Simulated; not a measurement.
# Where Pt_Al puts its levels in the gap of Al2O3 (R-3c), part 2 of 2

Wanted: the transition levels of a substitutional impurity in Al2O3 (R-3c), from a cell of 80 host atoms with 1 Al taken out and 1 Pt put in.

Place-levels on PBEsol runs: charge-transition levels and formation energies with image-charge correction and potential alignment at the atomic sites; PAW set soft_1.

So far: The structure; What was run first; Placing the levels, PBEsol.

### 3. Placing the levels, PBEsol (continued)

Levels between the charges placed, in eV above the valence top:

```tsv
	gap (eV)	(+1/0)	(0/−1)
PBEsol	6.04	3.23	3.99
```

Corrections by state:

```tsv
charge	moment (μB)	image terms and alignment (eV)	band filling (eV)	ε used	over the lowest of its charge, as the program ranks them, band filling apart (eV)
+1	0.0	0.587	-	principal values (9.66, 9.66, 11.75)	0.000
0	1.0	0.000	-	-	0.000
−1	2.0	-0.113	-	principal values (9.66, 9.66, 11.75)	0.000
+1	2.0	0.575	-	principal values (9.66, 9.66, 11.75)	2.704
−1	0.0	-0.115	-	principal values (9.66, 9.66, 11.75)	0.121
```

The charged structures listed were also run neutral, and place-levels reads from each pair, by the potential or the spins, how wide the charge is by which they differ; that can be the carrier of either run.

```tsv
charge	rms radius (Å)	spread where it is widest against the cell (Å)	wide from (Å)	reading
+1	1.9	1.11	1.36	narrow
−1	2.0	1.18	1.36	narrow
```

The neutral runs of these pairs need not share the spin of the lowest neutral state, and very wide values only mean spread over the cell.

From the program's caveats on the states, each cut to its opening words:

- charge 0 (1 μB), −1 (2 μB), +1 (2 μB): its displacements don't fall off away from the defect: farther atoms stand 0.01 Å off the host's places
- charge −1 (2 μB): its alignment with the host at atomic sites is doubtful: the mean over the far sites moves by -0.0589 eV from their farther parts to their nearer, more than [...]
- charge +1 (2 μB): its moments are held at its close (magnetization.spin_locking), by a field of 1.052 eV a Bohr magneton, and its energy and levels are of the state that this [...]
- charge −1: it parts from the run at its places by a charge that spreads by about 1.6 Å along one vector (1.4 Å or more is wide), by its potential at epsilon [3.29, 3.29, [...]
- charge −1: its alignment with the host at atomic sites is doubtful: the mean over the far sites moves by -0.0591 eV from their farther parts to their nearer, more than [...]
- charge −1: its displacements don't fall off away from the defect: farther atoms stand 0.02 Å off the host's places

Chemical potentials of the elements' reference phases, run alike. Formation energies (elemental references), with the Fermi level at the valence top and at the conduction bottom (gap 6.04 eV):

```tsv
charge	at valence top (eV)	at conduction bottom (eV)	correction included (eV)
+1	5.75	11.79	0.59
0	8.98	8.98	0.00
−1	12.96	6.92	-0.11
```

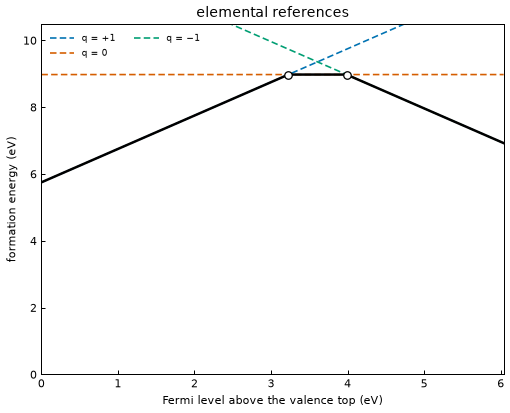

Formation energy against Fermi level; the thick line follows the lowest charge state and circles mark the transition levels.

### 4. Effect of the sampling

The relaxations' own energies give the levels at their sampling, for comparison.

The input, levels.relax_mesh.yaml:

```yaml
host:
  run: host.relax.run
states: [qm1.relax.run, q0_M1.relax.run, qp1.relax.run, qp1_M2.relax.run, qm1_M2.relax.run]
chemical_potentials:
  Al:
    energy: -524.554572
    dataset: <sha256 of the dataset>
  Pt:
    energy: -12385.388037
    dataset: "<sha256 of the dataset>"
```

Command:

```
> dft place-levels levels.relax_mesh.yaml -- --threads 4 --pin off --max-ram 7536MiB
```

What it wrote:

```text
(+1/0) 3.232 eV above the valence edge, 2.804 eV under the conduction edge
(0/-1) 3.994 eV above the valence edge, 2.043 eV under the conduction edge
formation energy of charge +1: +5.721 eV with the Fermi level at the valence edge
formation energy of charge 0: +8.953 eV with the Fermi level at the valence edge
formation energy of charge -1: +12.947 eV with the Fermi level at the valence edge
  edges by pbesol, gap 6.036 eV; the host is sampled to repeats of 9.55 Å
[... the lines on each state left out ...]
```

The job ended after 0.18 s (4 threads of Arm Neoverse V1, shared host).

Levels between neighbouring charges, in eV above the valence top:

```tsv
	gap (eV)	(+1/0)	(0/−1)
one point at (¼, ¼, ¼)	6.04	3.23	3.99
a 2×2×2 shifted mesh	6.04	3.23	3.99
```

Going from one point at (¼, ¼, ¼) to a 2×2×2 shifted mesh moves the levels that carry no band-filling term by up to 0.01 eV and formation energies against the elements by up to 0.03 eV.

### 5. Outcome

```
gap of the host                                                             : 6.04 eV (PBEsol)
level (plus 1/0)                                                            : 3.23 eV above the valence top
level (0/minus 1)                                                           : 3.99 eV above the valence top
lowest of the charges placed, just above the valence top (0.02 eV)          : +1
lowest of the charges placed, just below the conduction bottom (0.02 eV)    : −1
lowest formation energy at mid-gap of the charges run, elemental references : 8.77 eV
```

In words: Of the charges placed (−1, 0 and +1), the lowest changes at 3.23 eV (+1/0) and 3.99 eV (0/−1) above the valence top, in a gap of 6.04 eV. Charges above +1 and below −1 were not placed, so these runs say nothing of levels that involve them. States placed: +1 at 0 μB and 2 μB; 0 at 1 μB; −1 at 2 μB and 0 μB. Other spin states or structures, where not listed, weren't placed. Pt is taken at its element; compounds, which aren't counted here, bound the chemical potentials and would shift these formation energies. Going from one point at (¼, ¼, ¼) to a 2×2×2 shifted mesh moves the levels that carry no band-filling term by up to 0.01 eV and formation energies against the elements by up to 0.03 eV. The program doubts the alignment of potentials for at least one state, a sign that the cell is small. Limits: PBEsol makes the gap too small and tends to spread out bound carriers; where a gas molecule sets a chemical potential or the host's formation energy, its binding is uncorrected; spin–orbit coupling, which can matter with heavy atoms, is left out.

Calculation against experiment:

```
                                                                                                 quantity  measured           PBEsol
band gap (least gap of the host; the measured gap is an optical one, which needn't be the least gap) (eV)       8.7  6.04 (-2.66 eV)
```

Measured values from pmc:5906618 (2018).

Verdict: The band gap is off by -2.66 eV: a clear miss. Local and semilocal functionals usually give gaps below the measured ones. An optical gap can lie under the band gap by the exciton's binding. Zero-point and thermal motion shift the measured gap.

[Logs are printed without paths, hosts, clocks, repeated set-up lines and the standing remarks that a program may print on its own settings, such as how far it seeks lower states.]

[Hosts, paths, dates, database ids (printed as entryN), source tags and the programs' standing remarks are cut or masked in the printed files.]

[Where a table of states has a column of steps, it counts the stored structures, which are thinned; the runs took as many ionic steps or more.]

[A defect's name tells the site on which it was built; relaxed atoms can leave that site.]

[For some hosts the program warned that the k-mesh of the response run may be too coarse for force constants and the static dielectric constant; such warnings are not shown here.]
